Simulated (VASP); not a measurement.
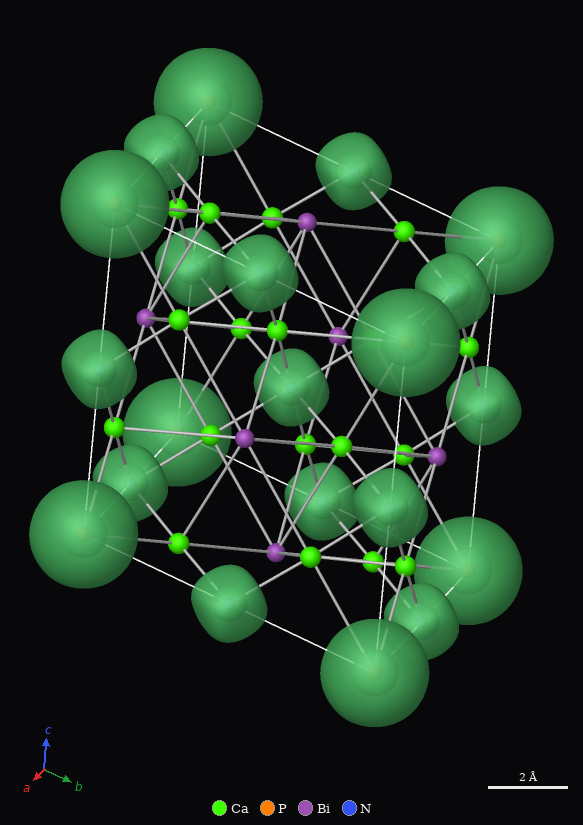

Figure. Ca$_{12}$Bi$_{3}$PN$_{4}$ (cell with a defect). Isosurface of the ELF at 0.75 (green), seen slightly off an axis. Core shells and regions of very low density are left out. Sticks mark near contacts.

Level of theory: Kohn-Sham DFT of a periodic cell, PBE, VASP PAW PBE potentials, recommended (VASP).

In a PAW calculation such maps are meaningful between the atoms, not at the nuclei.

> What do the ELF domains correspond to?

The ELF exceeds this value in four regions wrapped around N (the valence shell of each) and one region wrapped around P (its valence shell), counted in one cell of 20 atoms. Regions shared between cells count once.

Values along some short contacts:
Ca–N (2.44 Å): the ELF peaks at about 0.85 in the valence shell of N, 0.7 Å from its nucleus, and is about 0.15 at the midpoint; a largely ionic contact. Ca–P (3.42 Å): the ELF peaks at about 0.85 in the valence shell of P, 0.9 Å from its nucleus, and drops to about 0.05 between the two atoms.

> Does the calculation give a band gap?

It is gapped, with a Kohn–Sham gap of 0.50 eV on the k-point mesh (the band edges may lie off the mesh, which would make the gap smaller).

Cost: the PBE single point behind this (20 atoms in its input) took 19 min (wall time) on one MPI rank of AMD EPYC 7R13 (Zen 3). Launch command: `mpirun -np 1 vasp_std > vasp.out`. The host was shared with other jobs.
